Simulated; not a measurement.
# V_Ca in CaO (Fm-3m), charge 0, part 2 of 2

How does the lattice of CaO (Fm-3m) respond to V_Ca at charge 0, and which states lie at the filling edge? The model is a cell of 24 host atoms with 1 Ca taken out.

Plane-wave PAW DFT, r2SCAN; relaxation and single points of a defect supercell.

So far: The starting structure; Relaxation, r2SCAN.

### Step 2. Relaxation, r2SCAN (continued)

Level of this step: plane-wave PAW DFT, r2SCAN; relaxation of all atoms of a defect supercell; PAW set soft_1.

Relaxation path:

| step | energy less that of the first step (eV) | largest force component (eV/Å) |
| --- | --- | --- |
| 1 | 0.0000 | 1.5851 |
| 2 | -0.9432 | 0.4343 |
| 3 | -1.0317 | 0.0582 |
| 4 | -1.0340 | 0.0146 |

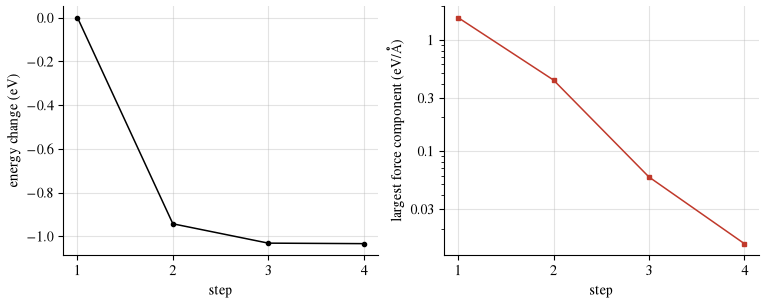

Energy and largest force along the relaxation.

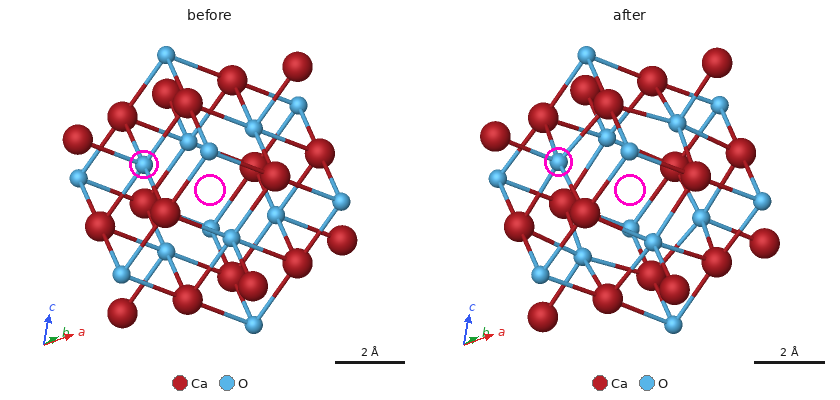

Before and after: the atoms that start within 5 Å of the centre. O6, which moves most, is ringed if it is among them. A ring with no atom in it marks the empty centre.

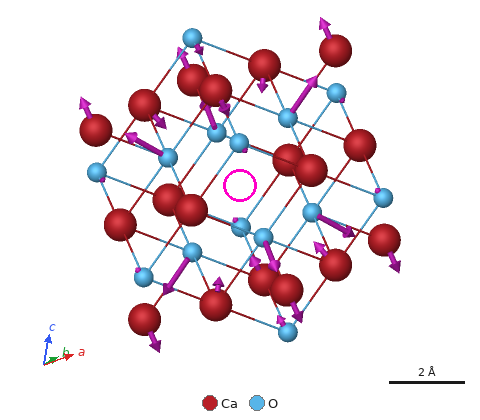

Displacements in the relaxation from the typed sites near the centre, exaggerated, the mean shift taken out; the longest in the cell stands for 0.17 Å. A ring marks the centre wherever it is empty.

The atoms that moved most (Å, from the sites as typed, ahead of the random displacement, the mean shift of all atoms taken out):

| atom | dx | dy | dz | length |
| --- | --- | --- | --- | --- |
| O6 | 0.017 | 0.017 | -0.173 | 0.175 |
| O16 | -0.174 | -0.006 | -0.001 | 0.174 |
| O10 | -0.007 | -0.173 | 0.000 | 0.173 |
| O18 | 0.006 | 0.173 | 0.001 | 0.173 |
| O12 | 0.173 | 0.006 | 0.000 | 0.173 |
| O22 | -0.016 | -0.016 | 0.171 | 0.173 |
| Ca1 | 0.046 | 0.045 | -0.059 | 0.087 |
| Ca3 | -0.044 | -0.044 | 0.058 | 0.085 |

Final coordinates:

```xyz
23
Lattice="0.0000 4.7954 4.7954 4.7954 0.0000 4.7954 7.1931 7.1931 0.0000" Properties=species:S:1:pos:R:3 pbc="T T T"
Ca    0.0421    0.0496   -0.0665
O     2.3734    2.3819    2.4251
Ca    2.3496    2.3584    0.0503
O     4.7979    4.8071    2.3742
Ca    4.7891    4.7987   -0.0081
O     7.2059    7.2152    2.2166
Ca    2.3556   -0.0106    2.4463
O     4.7668    2.4240    4.7894
Ca    4.8291    2.4180    2.3334
O     7.1822    4.6272    4.7875
Ca    7.1887    4.8022    2.3903
O     9.7595    7.2046    4.7881
Ca   -0.0194    2.3643    2.4449
O     2.4154    4.7765    4.7875
Ca    2.4101    4.8374    2.3330
O     4.6176    7.1918    4.7870
Ca    4.7920    7.1991    2.3904
O     7.1946    9.7686    4.7888
Ca    2.3548    2.3646    4.7936
O     4.8130    4.8205    7.1504
Ca    4.8323    4.8418    4.7827
O     7.1733    7.1820    7.3566
O     9.5793    9.5892    7.2004
```

The largest force component ends at 0.0146 eV/Å, within the tolerance of 0.02 eV/Å. The energy fell by 1.03 eV, counted from the randomly displaced start.

Neighbours of the ideal centre at the end:

| atom | distance (Å) |
| --- | --- |
| O22 | 2.561 |
| O10 | 2.566 |
| O12 | 2.566 |
| O16 | 2.576 |
| O18 | 2.576 |
| O6 | 2.579 |
| Ca15 | 3.315 |
| Ca9 | 3.322 |
| Ca7 | 3.327 |
| Ca21 | 3.332 |
| Ca13 | 3.334 |
| Ca19 | 3.337 |

### Step 3. Single point on the relaxed structure

Defect states can disperse in a cell of this size, so the energy is taken again at a 2×2×2 shifted mesh, on the relaxed structure. This run also reports how far each state near the gap is spread, and the spin density at the nuclei.

The sampling is now a 2×2×2 shifted mesh.

q0_M2.point/input.yaml

```yaml
crystal:
  checkpoint: "../q0_M2.relax.run"
  host: checkpoint
basis:
  ecutwfc: 500
  xc_grid: 2
hamiltonian:
  xc: r2scan
  pseudopotentials: { kind: paw, paw: { folder: soft_1 } }
kpoints:
  mp_grid: { grid: [2, 2, 2], shift: [0.5, 0.5, 0.5] }
magnetization:
  spin_polarized: true
  initial_magnetization: 2
  spin_locking: { lock_magnetization: hard }
scf:
  occupations: { method: fermi_dirac, width: 0.01 }
  max_iter: 60
output:
  forces: true
  eigenvalues: true
  charged_corrections:
    epsilon: 3.85
    static_epsilon: 16.67
    defect_position: [0.5, 0.5, 0.666667]
  eigenstates: { localisation: true }
  populations: true
  efg: {}
  band_densities: [{ bands: [v1, v1] }, { bands: [c1, c1] }]
  write_density: true
  write_potential: true
  volumetric_format: npy
  elf: true
checkpoint:
  read: "../q0_M2.relax.run"
  write: "../q0_M2.point.run"
  compress: false
  write_wavefunctions: false
  write_every: 100000
```

The run is started by

```sh
dft run input.yaml --threads 4 --pin off --max-ram 7536MiB --backend cpu --events-out ev --progress --plain --runs-dir out
```

Numbers of over 12 decimals in the logs are rounded to 6 here.

What it wrote:

```text
[...]
crystal.checkpoint: the structure is that of <dir>, a `relax` run, at its step 4: its result, under r2scan at a charge of 0 e; 23 atoms read, 0 with a starting moment; crystal.structure_sha256 for this input is
[...]
Crystal: 23 atoms, lattice volume = 330.820 Å³
Basis set: ecut = 500 eV, 8407 PW (Γ), exchange–correlation on 100×100×150 points (8 copies of the dense FFT grid, shifted against one another)
Bands: 115, of which v1, the nominal top of the filled ones, is band 91 counted from 1 (90 counted from 0)
Symmetry: 1 space group operations
[...]
k-points: 4 of 8 (time reversal used)
[...]
Stability of the state it starts from, as read at its close in the collinear treatment: not read, because the mixer in use, unlike msr1, does not test its closes by its own steps (another_mixer); its run was given moments
Starting moments: Σ|m| = 2 μB on 23 of 23 sites; this step starts from the density that it was given
[...]
SCF iter  16: F=-26898.122705 eV  HF=-26898.122705 eV  |F-HF|=3.25e-9  |Δ(HF+E_count)|=   5.67e-8  Δρ=1.61e-6 (↑9.46e-7 ↓1.61e-6)  dr2=1.85e-8  dr2_τ=2.27e-10  dr2_m=1.05e-9  M=2.000 μB ∫|m|=2.331 μB  ethr=5.49e-11  ⟨swp⟩=10.1  Hψ=5702  notcnv=0
SCF 1 converged in 16 iterations: F = -26898.122705 eV  dr2 = 1.85e-8
[...]
this state was not tested for a lower state beside it, because the mixer in use, unlike msr1, does not test its closes by its own steps (another_mixer; see scf.mixing.algorithm and scf.lower_state_search)
SCF converged after 16 iterations
Magnetization: 2.0000 μB (92.0000 up, 90.0000 down)
Absolute magnetization: 2.3329 μB (∫|ρ↑−ρ↓|, with the PAW one-centre terms)
[...]
Per-site moments (μB) at R_I (Å): [(0.00559008, 0.936600), (0.054796, 0.977078), (0.00550995, 0.935982), [... 20 left out ...]
Free energy (F): -26898.122705 eV
[...]
Internal energy: -26898.122203 eV  (E = F + TS)
E sigma→0 (E₀):  -26898.122454 eV
Entropy (-TS):   -0.000502 eV (-0.022 meV/atom)
Fermi energy:    6.419856 (↑ 8.789749, ↓ 6.419856) eV
[...]
--- Forces (eV/Å), atoms counted from 1 ---
  atom   1  Ca     0.07342755     0.08794665    -0.07885918
  atom   2  O      0.01743937     0.01631314    -0.03121974
  [... 3 atoms left out ...]
  atom   6  O     -0.10124887    -0.10337866     0.07331157
  atom   7  Ca     0.07853220    -0.01065800    -0.09237285
  [... 1 atom left out ...]
  atom   9  Ca    -0.07449257     0.01300326     0.09594232
  atom  10  O      0.06152278     0.07497426    -0.03475635
  [... 1 atom left out ...]
  atom  12  O     -0.07377935    -0.06404768     0.03250307
  [... 2 atoms left out ...]
  atom  15  Ca     0.00862917    -0.07204169     0.09789996
  atom  16  O      0.07849430     0.06067108    -0.02933387
  [... 1 atom left out ...]
  atom  18  O     -0.06184065    -0.07762820     0.02693156
  [... 2 atoms left out ...]
  atom  21  Ca    -0.09217056    -0.09720452    -0.02106072
  atom  22  O      0.09665030     0.10042933    -0.06518429
  [... 1 atom left out ...]
  max |Σ_I F_I| component: 2.58e-3 eV/Å
--- PAW observables at the nuclei: V_zz in 10²¹ V/m², potentials from the cell's mean, atoms counted from 1 ---
  [... 10 lines on atoms farther from the defect left out ...]
  atom   6  O  V_zz =    +5.732809   η = 0.0589   by run symmetry: allowed
            electrostatic potential = -623.448775 V   contact ρ = 2156.435289 e/Å³   contact ρ_s (e/Å³): all electrons +0.251528, valence +0.699126
  atom   7  Ca V_zz =    +0.931000   η = 0.3913   by run symmetry: allowed
[...]
atom   9  Ca V_zz =    +0.917563   η = 0.3868   by run symmetry: allowed
[...]
atom  10  O  V_zz =    +5.239521   η = 0.0561   by run symmetry: allowed
[...]
atom  12  O  V_zz =    +5.501650   η = 0.0652   by run symmetry: allowed
[...]
atom  15  Ca V_zz =    +0.920776   η = 0.3863   by run symmetry: allowed
[...]
atom  16  O  V_zz =    +5.228600   η = 0.0552   by run symmetry: allowed
[...]
atom  18  O  V_zz =    +5.479533   η = 0.0638   by run symmetry: allowed
[...]
atom  21  Ca V_zz =    +0.676338   η = 0.6331   by run symmetry: allowed
[...]
atom  22  O  V_zz =    +5.936884   η = 0.0563   by run symmetry: allowed
[...]
--- Band table (eV; the first three rows and the last of 8) ---
[...]
[... further k-points left out ...]
--- Löwdin populations: 23 sites ---
  site symbol       q [e]    m [muB]
     0     Ca      8.3219    -0.0053
     1      O      7.3416     0.0582
  [... 3 atoms left out ...]
     5      O      7.2128     0.2953
     6     Ca      8.3248    -0.0052
  [... 1 atom left out ...]
     8     Ca      8.3249    -0.0052
     9      O      7.2193     0.2864
  [... 1 atom left out ...]
    11      O      7.2139     0.2957
  [... 2 atoms left out ...]
    14     Ca      8.3248    -0.0052
    15      O      7.2194     0.2861
  [... 1 atom left out ...]
    17      O      7.2142     0.2951
  [... 2 atoms left out ...]
    20     Ca      8.3222    -0.0052
    21      O      7.2093     0.3010
  [... 1 atom left out ...]
  spilling = 0.017318 (of n_electrons = 182.000000)
--- Band densities, each state counted as filled ---
  window                                       electrons  max residual (eV)  cut levels
  bands: [v1, v1]                    1.000000 + 1.000000             3.8e-5           0
  bands: [c1, c1]                    1.000000 + 1.000000             3.4e-5           0
```

The job ended after 33 s (4 threads of AMD EPYC 7B13 (Zen 3), shared host; peak memory 1.5 GiB; 2.1 min of CPU time).

Reading the cycles: dr2 is the Hartree energy of the density residual (eV), the measure of convergence; HF is the Harris–Foulkes estimate of the energy, which meets the free energy F at convergence.

Under r2SCAN at a 2×2×2 shifted mesh the largest force component on this structure is 0.10 eV/Å, so it isn't at rest in these settings.

From eigenstates.tsv, first k-point; energies on the run's zero. The participation number counts the atoms that a state is spread over, of 23; bands count from 0.

| spin | band | energy (eV) | occupation | participation | largest share on | share |
| --- | --- | --- | --- | --- | --- | --- |
| down | 84 | 5.952 | 1.00 | 10.5 | O10 | 0.13 |
| down | 85 | 6.022 | 1.00 | 10.5 | O4 | 0.13 |
| down | 86 | 6.132 | 1.00 | 9.0 | O20 | 0.17 |
| down | 87 | 6.222 | 1.00 | 4.6 | O6 | 0.32 |
| down | 88 | 6.299 | 1.00 | 5.6 | O16 | 0.21 |
| down | 89 | 6.338 | 1.00 | 10.1 | O10 | 0.13 |
| down | 90 | 6.541 | 0.00 | 9.3 | O22 | 0.19 |
| down | 91 | 6.630 | 0.00 | 7.8 | O18 | 0.17 |
| down | 92 | 11.426 | 0.00 | 18.0 | Ca11 | 0.08 |
| down | 93 | 12.070 | 0.00 | 18.5 | Ca9 | 0.08 |
| down | 94 | 12.170 | 0.00 | 18.8 | Ca21 | 0.08 |
| up | 86 | 5.710 | 1.00 | 11.2 | O2 | 0.15 |
| up | 87 | 5.761 | 1.00 | 11.3 | O8 | 0.15 |
| up | 88 | 5.829 | 1.00 | 10.3 | O8 | 0.16 |
| up | 89 | 5.859 | 1.00 | 9.4 | O20 | 0.17 |
| up | 90 | 6.127 | 1.00 | 11.9 | O4 | 0.13 |
| up | 91 | 6.153 | 1.00 | 10.5 | O20 | 0.15 |
| up | 92 | 11.425 | 0.00 | 18.0 | Ca11 | 0.08 |
| up | 93 | 12.046 | 0.00 | 18.3 | Ca9 | 0.08 |
| up | 94 | 12.157 | 0.00 | 18.6 | Ca21 | 0.08 |
| up | 95 | 12.472 | 0.00 | 19.6 | Ca11 | 0.09 |
| up | 96 | 12.504 | 0.00 | 16.3 | Ca5 | 0.13 |

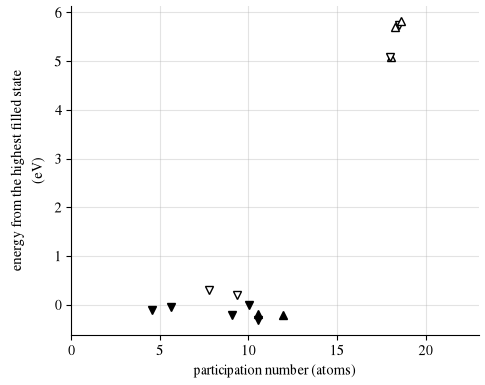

States next to the filling edge at the first k-point: energy against spread. Filled marks are occupied, open marks empty; triangles up and down are the spins.

Under r2SCAN at the first k-point of a 2×2×2 shifted mesh, the highest filled state is spin down, spread over 10 of 23 atoms, and the lowest empty one, 0.20 eV above it, is spin down, spread over 9 of 23 atoms.

Löwdin populations of the atoms near the centre, and their excess over far atoms of the same element, which can also hold differences between inequivalent host sites (the log counts sites from 0):

| atom | distance from the centre (Å) | electrons | excess |
| --- | --- | --- | --- |
| O22 | 2.56 | 7.209 | -0.127 |
| O10 | 2.57 | 7.219 | -0.117 |
| O12 | 2.57 | 7.214 | -0.122 |
| O16 | 2.58 | 7.219 | -0.117 |
| O18 | 2.58 | 7.214 | -0.122 |
| O6 | 2.58 | 7.213 | -0.123 |
| Ca15 | 3.32 | 8.325 | 0.005 |
| Ca9 | 3.32 | 8.325 | 0.005 |

The largest moments in the atoms' spheres: O22 0.28, O12 0.27, O18 0.27, O6 0.27, O10 0.26, O16 0.26 μB.

Isotropic hyperfine couplings from the contact spin densities (Fermi contact term with core polarisation, no dipolar part), the largest:

| atom | isotope | distance from the centre (Å) | contact spin density (e/Å³) | A (MHz) |
| --- | --- | --- | --- | --- |
| O22 | 17O | 2.56 | 0.257 | -11.6 |
| O12 | 17O | 2.57 | 0.254 | -11.4 |
| O18 | 17O | 2.58 | 0.253 | -11.4 |
| O6 | 17O | 2.58 | 0.252 | -11.3 |
| O10 | 17O | 2.57 | 0.246 | -11.0 |
| O16 | 17O | 2.58 | 0.245 | -11.0 |
| O8 | 17O | 5.35 | 0.124 | -5.6 |
| O14 | 17O | 5.35 | 0.123 | -5.5 |
| Ca17 | 43Ca | 3.38 | -0.128 | 2.9 |
| Ca11 | 43Ca | 3.39 | -0.128 | 2.9 |

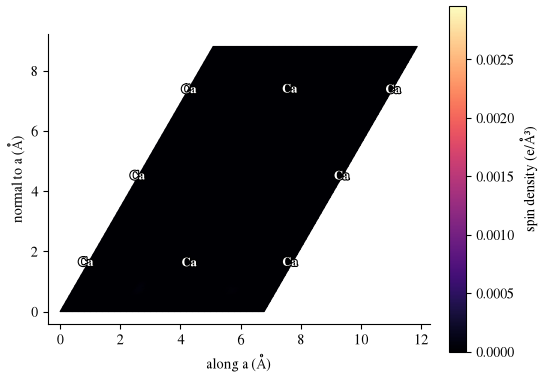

Spin density in the ac plane at fractional y = 0.500, through the centre, with atoms of Ca within 0.45 Å of it.

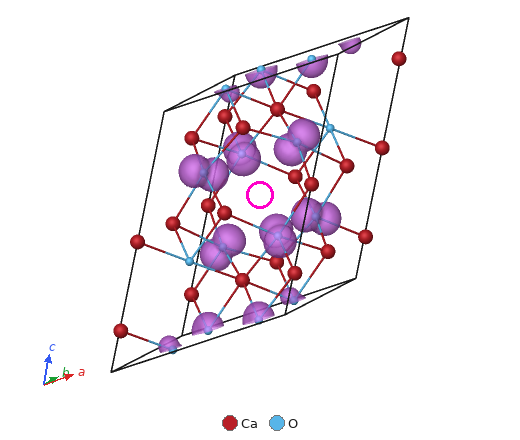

Surface of spin density = 0.035 e/Å³, which holds about 70 % of the integral of its size. A ring marks the centre wherever it is empty. Bonds to atoms that aren't drawn are left out.

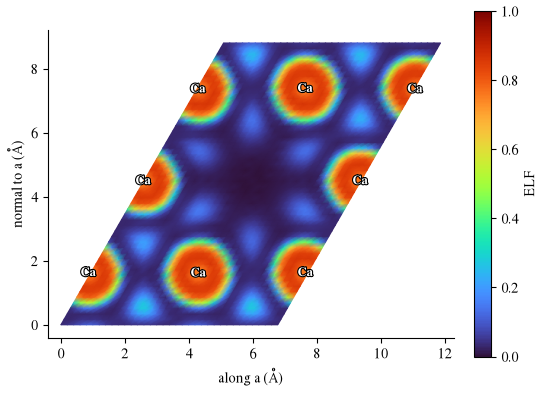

ELF in the ac plane at fractional y = 0.500, through the centre, with atoms of Ca within 0.45 Å of it. It is the smooth field of the valence electrons, not physical close to the nuclei.

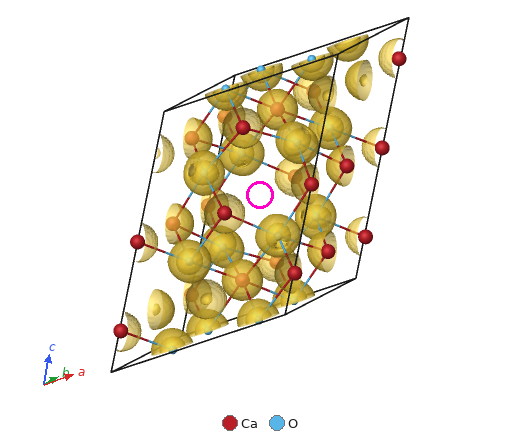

Surface of ELF = 0.79. A ring marks the centre wherever it is empty. Bonds to atoms that aren't drawn are left out.

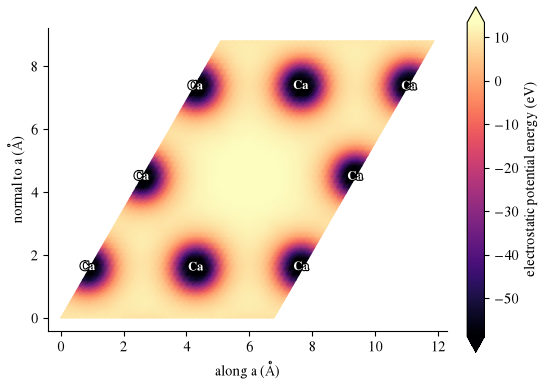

Electrostatic potential energy in the ac plane at fractional y = 0.500, through the centre, with atoms of Ca within 0.45 Å of it. With pseudopotentials it is smooth inside the atoms' cores, unlike the true potential.

### Step 4. Results

| Quantity | Value |
| --- | --- |
| charge | 0 |
| total moment | 2.00 μB, locked in the input |
| energy gained in the first finished relaxation of this state as set up | 1.03 eV, from the randomly displaced start |
| largest displacement from the ideal sites | 0.17 Å |
| atoms nearest to the centre | O 2.56, O 2.57, O 2.57, O 2.58, O 2.58, O 2.58 Å |
| highest filled state at the first k-point | spin down, spread over 10 of 23 atoms |
| lowest empty state at the first k-point | 0.20 eV above it, spin down, spread over 9 of 23 atoms |
| largest moment in an atom's sphere | 0.28 μB on O22; 5 others come within a tenth of that |
| largest contact hyperfine coupling | -11.6 MHz (17O, O22) |

At charge 0 the cell relaxes by 1.03 eV from its start (a figure that depends in part on that start) in its first finished relaxation; after the last one (r2SCAN) atoms stand up to 0.17 Å from the ideal sites; at the first k-point the highest filled state is spread over 10 of 23 atoms and the lowest empty one lies 0.20 eV above it. The energy fell by 1.034 eV from the randomly displaced start; against the sites as typed, O6 ends farthest off, by 0.17 Å, once the mean shift is taken out. Keep in mind: the images are only 6.8 Å apart; r2SCAN makes the gap too small and tends to spread out bound carriers; force components of up to 0.10 eV/Å remain in a run at the final settings.

[Logs are printed without paths, hosts, clocks, repeated set-up lines and the standing remarks that a program may print on its own settings, such as how far it seeks lower states.]

[Hosts, paths, dates, database ids (printed as entryN), source tags and the programs' standing remarks are cut or masked in the printed files.]

[A defect's name tells the site on which it was built; relaxed atoms can leave that site.]

[For some hosts the program warned that the k-mesh of the response run may be too coarse for force constants and the static dielectric constant; such warnings are not shown here.]
